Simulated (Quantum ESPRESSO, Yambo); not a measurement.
# HgS (Cinnabar): G0W0 with Yambo, start to end, part 3 of 3

Aim: the G0W0 gap of HgS (Cinnabar) on PBE, step by step.

Quantum ESPRESSO 7.5 and Yambo 5.3.0; PBE and many-body steps on it, plane waves. Known limits of the many-body steps: not at the basis limit; no spin-orbit coupling.

So far. Step 3 (Bands along the symmetry lines): The gap is 1.237 eV, −0.034 eV from the run before at this level. Step 4 (Empty states on the mesh, 6×6×2 mesh, 135 bands): On this mesh the gap is 1.271 eV.

## Step 6: Screening and self-energy, 6×6×2 mesh, 135 bands, screening to 74.8 eV

G0W0 replaces the xc potential by the self-energy, built once from these orbitals. Only a window of levels is corrected, while the sums run over the empty bands that the input names.

This step: G0W0 on PBE, plane waves, norm-conserving pseudopotentials.

gw1.in

```
HF_and_locXC
gw0
dyson
ppa
em1d
rim_cut
RandQpts= 1000000
RandGvec= 1 RL
EXXRLvcs= 58 Ry
VXCRLvcs= 232 Ry
Chimod= "HARTREE"
% BndsRnXp
 1 | 135 |
%
NGsBlkXp= 5.5 Ry
% LongDrXp
 1 | 1 | 1 |
%
% GbndRnge
 1 | 135 |
%
DysSolver= "n"
ExtendOut
PPAPntXp= 27.21138 eV
% QPkrange
 1 | 1 | 38 | 41 |
%
```

On the command line:

```bash
$ OMP_NUM_THREADS=2 mpirun -n 16 yambo -F gw1.in -J gw1 -C gw1 > gw1.log
```

The program printed:

```text
 Yambo, version 5.3.0

 [02] CORE Variables Setup
 =========================

  [... cell, symmetries and grids as in the set-up ...]

  [02.05] Energies & Occupations
  ==============================

  [X] === General ===
  [X] Electronic Temperature                        :  0.000000  0.000000 [eV K]
  [X] Bosonic    Temperature                        :  0.000000  0.000000 [eV K]
  [X] Finite Temperature mode                       : no
  [X] El. density                                   :  0.55204E+24 [cm-3]
  [X] Fermi Level                                   :  8.901890 [eV]

  [X] === Gaps and Widths ===
  [X] Conduction Band Min                           :  1.271106 [eV]
  [X] Valence Band Max                              :  0.000000 [eV]
  [X] Filled Bands                                  :   39
  [X] Empty Bands                                   :   40  135
  [X] Direct Gap                                    :  1.271106 [eV]
  [X] Direct Gap localized at k                     :  1
  [X] Indirect Gap                                  :  1.271106 [eV]
  [X] Indirect Gap between kpts                     :  1  1
  [X] Last valence band width                       :  0.777676 [eV]
  [X] 1st conduction band width                     :  1.463110 [eV]

 [03] Transferred momenta grid and indexing
 ==========================================

 IBZ Q-points                                      :  26
 BZ  Q-points                                      :   72

 K/Q-points units:
 rlu = crystal or reduced units; cc = cartesian coordinates; iku = interal k-units

 Q [ 1]         [rlu]:  0.000000  0.000000  0.000000
 Q [ 2]         [rlu]:  0.000000  0.000000 -0.500000
 Q [ 3]         [rlu]:  0.14506E-17  0.16667       0.0000
 Q [ 4]         [rlu]:  0.14506E-17  0.16667     -0.50000
 Q [ 5]         [rlu]:  0.29012E-17  0.33333       0.0000
 Q [ 6]         [rlu]:  0.29012E-17  0.33333     -0.50000
 Q [ 7]         [rlu]: -0.43519E-17 -0.50000       0.0000
 Q [ 8]         [rlu]: -0.43519E-17 -0.50000     -0.50000
 Q [ 9]         [rlu]:  0.166667  0.166667  0.000000
 Q [10]         [rlu]:  0.166667  0.166667 -0.500000
     [... 14 further rows ...]
 Q [25]         [rlu]: -0.166667  0.500000  0.500000
 Q [26]         [rlu]: -0.333333  0.500000 -0.500000

 [04] Coloumb potential Random Integration (RIM)
 ===============================================

  [04.01] RIM initialization
  ==========================

  * Diagonal components only detected *

  8 x (sBL volume)        :  0.028905 [a.u.]
  sBZ random points       :  1000000
  Points outside the sBZ  :   7981908
  RL volume               :  0.260149 [a.u.]
  Integrated volume       :  0.260739 [a.u.]

  [04.02] RIM integrals
  =====================

  Gamma point sphere radius             :  0.055669 [a.u.]
  Points outside the sphere             :   800475
  [Int_sBZ(q=0) 1/q^2]*(Vol_sBZ)^(-1/3) =:  7.689617
                                 should be <:  7.795600

  Summary of Coulomb integrals for non-metallic bands |Q|[au] RIM/Bare

  Q [1] 0.100000E-4 0.986405 * Q [3] 0.154374 1.022754
  Q [15] 0.154374 1.023063 * Q [2] 0.175069 1.127244
  Q [4] 0.233411 1.062089 * Q [16] 0.233411 1.061596
  Q [21] 0.267384 1.011925 * Q [9] 0.267384 1.012050
  Q [5] 0.308748 1.009735 * Q [17] 0.308748 1.009696
  Q [22] 0.319599 1.022656 * Q [10] 0.319599 1.022484
  Q [6] 0.354929 1.016376 * Q [18] 0.354929 1.016176
  Q [23] 0.408436 1.006800 * Q [11] 0.408436 1.006834
  Q [24] 0.408436 1.006782 * Q [25] 0.444375 1.009481
  Q [12] 0.444375 1.009386 * Q [26] 0.444375 1.009234
  Q [7] 0.463122 1.005354 * Q [19] 0.463122 1.005464
  Q [8] 0.495108 1.007059 * Q [20] 0.495108 1.007196
  Q [13] 0.534768 1.005034 * Q [14] 0.562695 1.005979

 [05] Dipoles
 ============

  [05.01] Setup: observables and procedures
  =========================================

  [WARNING] [x,Vnl] slows the Dipoles computation. To neglect it rename the ns.kb_pp file

 [06] Dynamic Dielectric Matrix (PPA)
 ====================================

 [SLK-Inversion]  Pools        :   4
 [SLK-Inversion]  BLACS grid   :  2  2

 [WR./gw1//ndb.pp]---------------------------------------------------------------
  Brillouin Zone Q/K grids (IBZ/BZ)                :   26   72   26   72
  RL vectors                                       :   8717 [WF]
  Coulomb cutoff potential                         : none
  Electronic Temperature                           :  0.000000 [K]
  Bosonic    Temperature                           :  0.000000 [K]
  PPA    diel. fun.  energies                      : Perdew, Burke & Ernzerhof(X)+Perdew, Burke & Ernzerhof(C)
  wavefunctions                                    : Perdew, Burke & Ernzerhof(X)+Perdew, Burke & Ernzerhof(C)
  Global Gauge                                     : length
  X matrix size                                    :  223
  X band range                                     :    1  135
  X e/h energy range                               : -1.000000 -1.000000 [eV]
  X Time ordering                                  : R
  X Hxc Kernel                                     : HARTREE
  X Drude frequency                                :  0.000000  0.000000
  X poles                                          :  100.0000 [o/o]
  RL vectors in the sum                            :   8717
  [r,Vnl] included                                 : yes
  Field direction                                  :  0.577350E-5  0.577350E-5  0.577350E-5
  BZ energy Double Grid                            : no
  BZ energy DbGd points                            : 0
  BZ Q point size factor                           : -1.000000
  X Optical Averaged directions                    : none

 [07] Local Exchange-Correlation + Non-Local Fock
 ================================================

 [VXC] Plane waves :   56841
 [EXS] Plane waves :   7219

 QP @ state[ 1 ] K range:  1  1
 QP @ state[ 1 ] b range:   38   41

 [xc] Functional : Perdew, Burke & Ernzerhof(X)+Perdew, Burke & Ernzerhof(C)
 [xc] LIBXC used to calculate xc functional
  PP Number of Atomic Species                      :  2
  NLCC RL compoments                               :   56841
  PP Number of Atomic Species                      :  2
  NLCC RL compoments                               :   56841

 [xc] E_xc :  -48.10890 [Ha]
      E_xc :  -96.21779 [Ry]

  Local XC kind (lXC) : Perdew, Burke & Ernzerhof(X)+Perdew, Burke & Ernzerhof(C)
  Non-Local XC kind (nlXC) : Hartree-Fock

  Corrections @ K [1] :  [eV]
 <38|nlXC|38> = -17.60713  0.19714E-17 <38|lXC|38> = -14.89992  0.75527E-15
 <39|nlXC|39> = -17.60824  0.27759E-17 <39|lXC|39> = -14.89991  0.000000
 <40|nlXC|40> = -12.20025 -0.17727E-17 <40|lXC|40> = -14.94191 -0.37763E-15
 <41|nlXC|41> = -8.083482  0.66053E-18 <41|lXC|41> = -12.05241  0.94408E-15

 [08] Dyson equation: Newton solver
 ==================================

  [08.01] G0W0 (W PPA)
  ====================

  [  GW  ] Bands range     :    1  135
  [GW/PPA] G damping       :  0.100000 [eV]

  QP @ state[ 1 ] K range:  1  1
  QP @ state[ 1 ] b range:   38   41

   Sc/G bands                                       :    1  135
   Sc/G damping                                     :  0.100000 ev
   Sc bands terminator                              : no
   Sx RL components                                 :   7219

   QP @ state[ 1 ] K range                          :  1  1
   QP @ state[ 1 ] b range                          :   38   41
   GF energies kind                                 : Perdew, Burke & Ernzerhof(X)+Perdew, Burke & Ernzerhof(C)
   GF WF`s kind                                     : Perdew, Burke & Ernzerhof(X)+Perdew, Burke & Ernzerhof(C)
   Xs energies kind                                 : Perdew, Burke & Ernzerhof(X)+Perdew, Burke & Ernzerhof(C)
   Xs WF`s kind                                     : Perdew, Burke & Ernzerhof(X)+Perdew, Burke & Ernzerhof(C)

 [11] Game Over & Game summary
```

Numbers from this step:

| Quantity | Value |
| --- | --- |
| G0W0 gap on the points computed | 2.043 eV |
| starting gap on the mesh | 1.271 eV |
| k of the valence top | 0, 0, 0 |
| k of the conduction bottom | 0, 0, 0 |
| least direct G0W0 gap on the computed points | 2.043 eV |
| Z at the valence top | 0.7879 |
| Z at the conduction bottom | 0.8038 |

The gap on the mesh goes from 1.27 eV to 2.04 eV, a correction of +0.77 eV.

Limits: finite bands, cutoff and mesh; no spin-orbit coupling. v1 is the top filled band, c1 the lowest empty one. Levels before and after the correction, in eV, zero at the valence-band top of each column:

|  | conduction bottom | valence top |
| --- | --- | --- |
| Kohn-Sham | 1.27 | 0.00 |
| G0W0 | 2.04 | 0.00 |

```csv
,level,energy (eV)
Kohn-Sham,Γ v2-v1,0.000
Kohn-Sham,Γ c1,1.271
Kohn-Sham,Γ c2,3.280
G0W0,Γ v2-v1,0.000
G0W0,Γ c1,2.043
G0W0,Γ c2,4.013
```

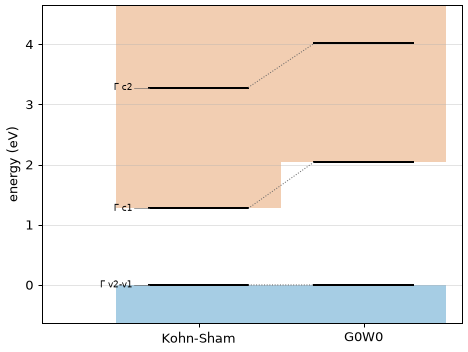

Levels before and after the correction. Shaded: valence and conduction bands.

## Step 7: Where the time went

Times are wall times on the hardware named with each run. The host was busy with other work, so they are no guide to cost.

```
                          step     time  memory (GiB)
                  ground state    9.4 s           1.9
bands along the symmetry lines    6.5 s           3.2
      empty states on the mesh     16 s           1.9
```

## Step 8: Outcome

```json
{
  "PBE gap": "1.24 eV, indirect (only 34 meV under the direct gap)",
  "G0W0 gap on the mesh": "2.04 eV",
  "G0W0 gap over the zone (rigid shift)": "2.01 eV",
  "GW settings": "6×6×2 mesh, 135 bands, screening to 74.8 eV, Godby-Needs plasmon pole",
  "known limits": "not at the basis limit; no spin-orbit coupling"
}
```

What this shows: G0W0 moves the gap on the mesh from 1.27 eV to 2.04 eV (+0.77 eV), with Z of 0.79 and 0.80 at the edges. The mesh misses the band edges by 0.03 eV in all; a rigid shift gives 2.01 eV for the zone. Only 1 of the mesh's irreducible points was corrected, so a valley elsewhere could overtake. The dearest step here is «screening and self-energy». Bands and cutoff are finite, so the gap is not at the basis limit. The miss can reach some tenths of an eV and take either sign; the mesh is an error of its own. In the G0W0 run levels were corrected at 1 k point alone, so a gap called «on the mesh» is the least over those, and an edge elsewhere would be missed. The many-body steps are scalar-relativistic: spin-orbit coupling is not in them.

[Paths, hosts, dates, memory and timing lines, banners, echoed tables and standing remarks are left out of the program output.]

[Logs are printed without paths, hosts, clocks, repeated set-up lines and the standing remarks that a program may print on its own settings, such as how far it seeks lower states.]

[Runs of the session that timed out or met a known fault of the program may be left out.]

[Hosts, paths, dates, database ids (printed as entryN), source tags and the programs' standing remarks are cut or masked in the printed files.]
